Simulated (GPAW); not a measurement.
System: fluorite-type HfO2, space group Fm-3m, 3 atoms in the primitive cell; cubic a = 5.115 Å. Starting point: LDA, the program's PAW data sets (release 1.2.1) made for this functional, no spin polarisation, no spin-orbit coupling, 4×4×4 k mesh, 600 eV cutoff, Fermi-Dirac smearing of 0.001 eV (GPAW 26.7.0). Many-body step: G0W0 with response cutoff 150 eV, frequency model plasmon pole and response bands 139, extrapolated in the response cutoff.

In LDA the smallest gap over these k points is 3.51 eV, with direct gaps of 3.51 eV at X and 4.23 eV at Γ.

**What does G0W0 give?**

Over the k points that were corrected, the smallest gap goes from 3.51 eV in LDA (direct at X) to 5.46 eV in G0W0 (direct at X), a change of +1.95 eV (+55 %). Counted from the valence top, the lowest empty level moves by +1.95 eV at X and +2.13 eV at Γ: a spread of 0.18 eV on a mean of 2.04 eV, so one scissor shift describes this level well. Only two empty levels a point were corrected, so a higher one could drop under them. The quasiparticle weight (renormalisation factor) lies between 0.78 and 0.84 for the top filled and first empty levels.

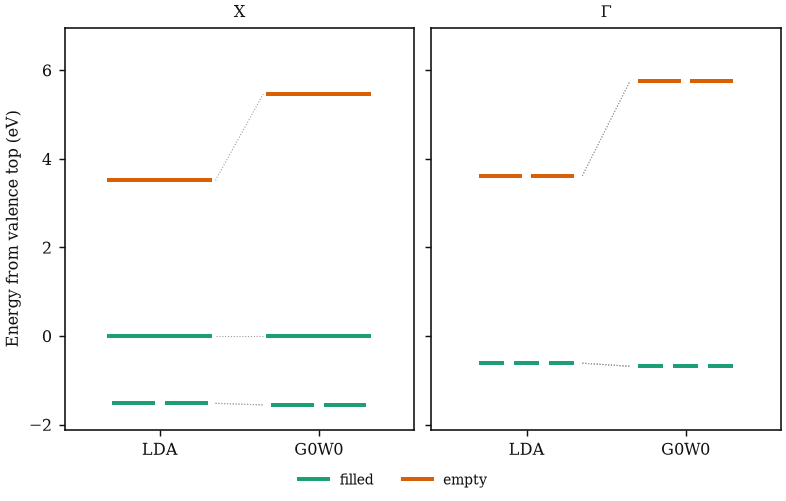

Levels at X and Γ in LDA and in G0W0, each set counted from its own valence top. Degenerate partners of corrected states are drawn at the same energy.

| k point | LDA direct gap (eV) | G0W0 direct gap (eV) |
| --- | --- | --- |
| X | 3.51 | 5.46 |
| Γ | 4.23 | 6.44 |

The k mesh is coarse (spacing up to 0.53 Å⁻¹), so the values aren't converged. The quasiparticle gap is taken among the few k points that were corrected. The long-wavelength limit can be off by several per cent where d states take part. Spin-orbit coupling is left out, which matters for Hf. The usual form of HfO2 is monoclinic (baddeleyite). The mesh is finite, so these values aren't fully converged.

A run of the GPAW calculation behind this (3 atoms in its input) needed 3.6 min of wall time on one thread of Arm Neoverse V1. The host was shared with other jobs.
